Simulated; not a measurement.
**CoH: spin Hall conductivity from Wannier functions**

How well does CoH turn a charge current into a spin current?

Method: LDA, plane waves, spinors with spin–orbit coupling; Wannier interpolation on the program's states.

## (1) Starting point

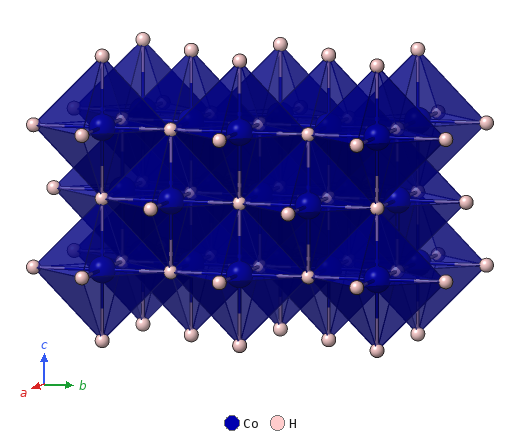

The starting structure, seen slightly off an axis (cobalt blue, hydrogen pink). 1×2×1 cells are drawn. This picture shows the conventional cell, with its axes. Some periodic images of atoms are drawn too.

The cell is taken from the Materials Project. The cell comes from a database of computed structures and need not be a phase that has been made.

## (2) SCF on spinors

Anomalous and spin Hall currents need spin–orbit coupling here, so the states are spinors from the start. The run fixes the density and the energy scale for the windows of the Wannier step. With the coupling on, the direction of the moments lowers the symmetry and decides which components may be finite. A path through the zone is solved too, as a test for the model.

Starting order: parallel moments, majority spin along (0.00, 0.00, 1.00).

File input.yaml:

```yaml
crystal:
  lattice:
    - [0.0, 1.84296171, 1.84296171]
    - [1.84296171, 0.0, 1.84296171]
    - [1.84296171, 1.84296171, 0.0]
  atoms:
    - { symbol: Co, position: [0.0, 0.0, 0.0], spin: 2.0, spin_axis: [0.0, 0.0, 1.0] }
    - { symbol: H, position: [0.5, 0.5, 0.5] }
kpoints:
  mp_grid: { grid: [10, 10, 10] }
  band_path:
    path:
      - [0.0, 0.0, 0.0]
      - [0.5, 0.0, 0.5]
      - [0.625, 0.25, 0.625]
      - [0.375, 0.375, 0.75]
      - [0.0, 0.0, 0.0]
      - [0.5, 0.5, 0.5]
    npoints: 15
scf:
  occupations: { method: fermi_dirac, width: 0.05 }
  n_extra_bands: 12
  max_iter: 120
hamiltonian:
  xc: lda
  pseudopotentials: { kind: nc_fr }
magnetization:
  noncollinear: true
  spin_orbit: true
basis:
  ecutwfc: 1040.0
output:
  write_bands: true
  eigenvalues: true
checkpoint:
  write: ck
```

Run with:

```console
$ dft run input.yaml --threads 2 --pin off --max-ram 5120MiB --backend cpu --events-out ev --progress --plain --runs-dir out
```

Log:

```text
Error: no pseudopotential record for Co at <dir> Nothing was run.
  By this build's list the table `kind: nc_fr`, `accuracy: standard` of `hamiltonian.pseudopotentials` has no Co in this build's library.
Fix: name a record of your own for Co alone.
  For LDA this build's library has no other record for Co that a `kind: nc_fr` deck can take. What follows is what a deck of another `kind` or functional would find; either is another calculation.
  For LDA it has Co in tables that a scalar-relativistic kind selects in `hamiltonian.pseudopotentials`:
    kind: nc       accuracy: standard or stringent
    kind: paw      source: jth
  For PBE (`xc_functional: pbe` under `hamiltonian.pseudopotentials`) it has Co under
    kind: nc_fr    accuracy: standard or stringent
    kind: paw_fr   source: dft (records made by j only under `magnetization.spin_orbit: true`) (the limits of `source: dft`: that key's Limitations)
  For PBEsol (`xc_functional: pbesol` under `hamiltonian.pseudopotentials`) it has Co under
    kind: nc_fr    accuracy: standard or stringent
  To change Co alone, name a record of the deck's `kind` under `hamiltonian.pseudopotentials.paw`, as `Co: <path>` (`python -m dft.pseudopotential add <file.upf> <file.paw>` makes one from a UPF file).
  `python` is the interpreter of the environment that holds the engine's wheel, or a checkout's `.venv/bin/python`.
```

It took 0.05 s on 2 threads of Intel Xeon 6975P-C (Granite Rapids), shared host; peak memory 0.085 GiB.

The run ended with an error.

The program's message: “Error: no pseudopotential record for Co at <dir> Nothing was run.”

## (3) Summary of results

| Quantity | Value |
| --- | --- |
| Hall conductivities | none obtained |

What this shows: The self-consistent run ended with an error, so no Wannier model was built.

[Logs and program files are shortened in this print: banners, set-up blocks, solver, clock and traceback lines can be left out without a mark of their own.]

[Logs are printed without paths, hosts, clocks, repeated set-up lines and the standing remarks that a program may print on its own settings, such as how far it seeks lower states.]

[Hosts, paths, dates, database ids (printed as entryN), source tags and the programs' standing remarks are cut or masked in the printed files.]

[Where a cell is said to come from a database of computed structures, the database is the Materials Project.]

[Lattice constants of own cells that a recipe calls measured were typed without a cited source.]
